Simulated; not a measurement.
# Phonon dispersion of LiF

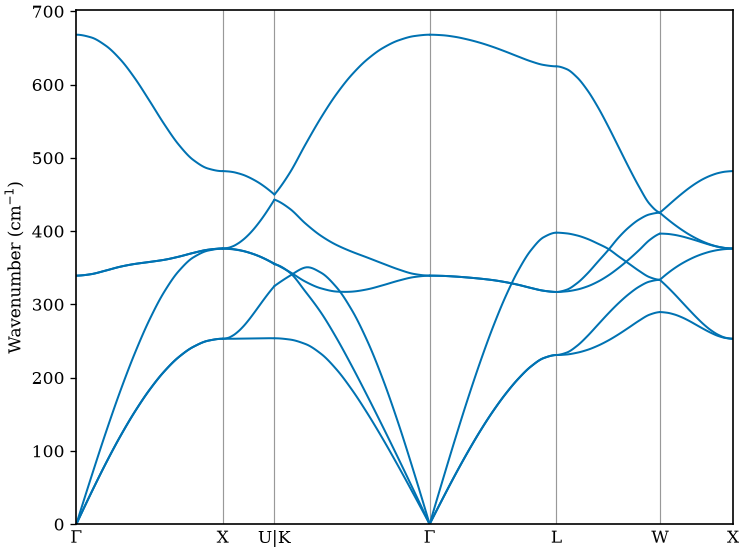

Griceite (LiF, space group Fm3̄m, No. 225), a = 3.909 Å. The phonons were computed with LDA from force constants that density-functional perturbation theory gave on 4 × 4 × 4 wavevectors (a plane-wave cutoff of 420 eV and 12 × 12 × 12 k-points), at the computed lattice constants.

On the lines shown the spectrum ends at 668 cm⁻¹, at Γ. Along Γ–X, for example, the two lowest branches coincide: they are the transverse acoustic pair, which reaches 253 cm⁻¹ at X. The zero-point energy comes to 65 meV per atom. Close to Γ the long-range electric field of the longitudinal optical vibrations matters: towards X the highest mode starts at 668 cm⁻¹, while without that field no zone-centre mode would lie above 339 cm⁻¹.

| point | frequencies (cm⁻¹) |
| --- | --- |
| Γ | 0.0 (3×), 339 (2×), 668 |
| X | 253 (2×), 376, 376 (2×), 482 |
| U, K | 254, 325, 355, 356, 443, 450 |
| L | 231 (2×), 317 (2×), 398, 625 |
| W | 290, 334 (2×), 397, 425 (2×) |

Cost of the run (DFPT phonons, LDA, LiF, 2 atoms, k-mesh 12×12×12, cutoff 420 eV, q-mesh 4×4×4): 39 s of wall time on 4 threads of Arm Neoverse V1, shared host.
